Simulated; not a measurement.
**Run report: C5H5N3O3Si, single-point calculation**

- system: C5H5N3O3Si (SiEt(NCO)3)
- method: RKS SVWN5/def2-TZVPP

The geometry comes from this level: r2SCAN-D4/def2-SVP.

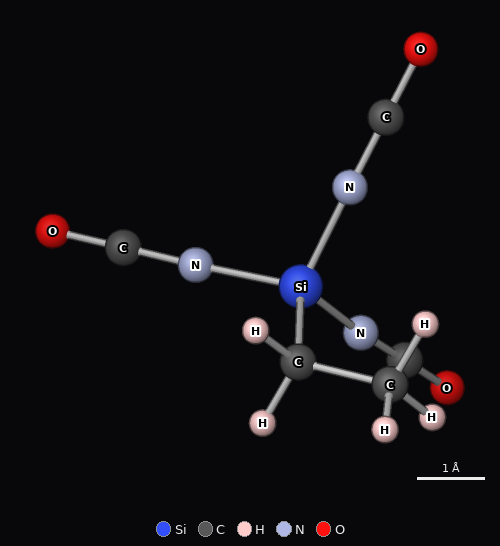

Figure 1. The input geometry (ball-and-stick view, seen at a tilt). Bond lengths as drawn: C–C 1.53 Å, C–H 1.10 to 1.11 Å, C–N 1.20 Å, C–O 1.17 Å, C–Si 1.85 Å and N–Si 1.71 Å.

The input
```yaml
crystal:
  periodic: [false, false, false]
  atoms:
    - {symbol: Si, position_ang: [-0.186662, -0.290639, -0.400388]}
    - {symbol: C, position_ang: [-0.141783, -0.302293, 1.450967]}
    - {symbol: C, position_ang: [0.599107, 0.889950, 2.065035]}
    - {symbol: H, position_ang: [0.318539, -1.257377, 1.763486]}
    - {symbol: H, position_ang: [-1.187425, -0.342262, 1.807035]}
    - {symbol: H, position_ang: [0.599686, 0.838107, 3.164746]}
    - {symbol: H, position_ang: [1.649488, 0.923492, 1.734331]}
    - {symbol: H, position_ang: [0.131889, 1.845863, 1.779115]}
    - {symbol: N, position_ang: [1.401202, -0.316116, -1.042694]}
    - {symbol: C, position_ang: [2.488262, -0.285052, -1.555762]}
    - {symbol: O, position_ang: [3.552378, -0.260759, -2.044503]}
    - {symbol: N, position_ang: [-0.966563, 1.122082, -0.975424]}
    - {symbol: C, position_ang: [-1.468642, 2.108981, -1.444089]}
    - {symbol: O, position_ang: [-1.963952, 3.072364, -1.889380]}
    - {symbol: N, position_ang: [-1.030520, -1.651868, -1.001035]}
    - {symbol: C, position_ang: [-1.612831, -2.588913, -1.478545]}
    - {symbol: O, position_ang: [-2.182152, -3.505590, -1.932895]}
basis:
  gaussian: {orbitals: def2-TZVPP}
hamiltonian: {xc: {name: SVWN5}}
scf: {omitted_lower_state_checks: [starts]}
```

Hardware: 4 threads of Arm Neoverse V2, 23 GiB of memory available, shared host.

Launched with:
```bash
dft run in.yaml --threads 4 --pin off --events-out ev --progress --plain --max-ram 6963MiB
```

Log
```
Functional definition: SVWN5
  name "SVWN5"
  cite "Dirac, Proc. Camb. Phil. Soc. 26, 376 (1930) doi:10.1017/S0305004100016108"
  cite "Slater, Phys. Rev. 81, 385 (1951) doi:10.1103/PhysRev.81.385"
  cite "Vosko, Wilk & Nusair, Can. J. Phys. 58, 1200 (1980) doi:10.1139/p80-159"
  exchange = slater_x
  correlation = vwn5_c
these checks for a lower state are left out or cut short: starts
2401 factors; their error is unknown
mean field evaluation 1: about -23576.5048 eV, gradient 1.3e2 eV
mean field evaluation 2: about -23510.4809 eV, gradient 2.1e2 eV
mean field evaluation 4: about -23606.3493 eV, gradient 3.6e1 eV
mean field evaluation 8: about -23608.6076 eV, gradient 7.8e-1 eV
mean field evaluation 16: about -23608.5707 eV, gradient 3.6e-3 eV
mean field -23608.57068661 eV, -867.5989702689 hartree, gradient 7.0e-5 eV, S^2 0.000000; 0 other end points of the search recorded, 0 dependent functions left out
reference -23608.57073748 eV, -867.5989721383 hartree; 47, 47 occupied and 406, 406 virtual orbitals, 2401 factors
Total energy: -23608.57073748 eV, -867.5989721383 hartree
Checks for a lower state left out: starts
```

Summary

| quantity | value |
| --- | --- |
| outcome | converged |
| total energy | −23608.5707 eV |
| SCF solution under orbital rotations | stable |
| wall time | 4.4 s (CPU time 16 s) |
| peak memory | 1 GiB |
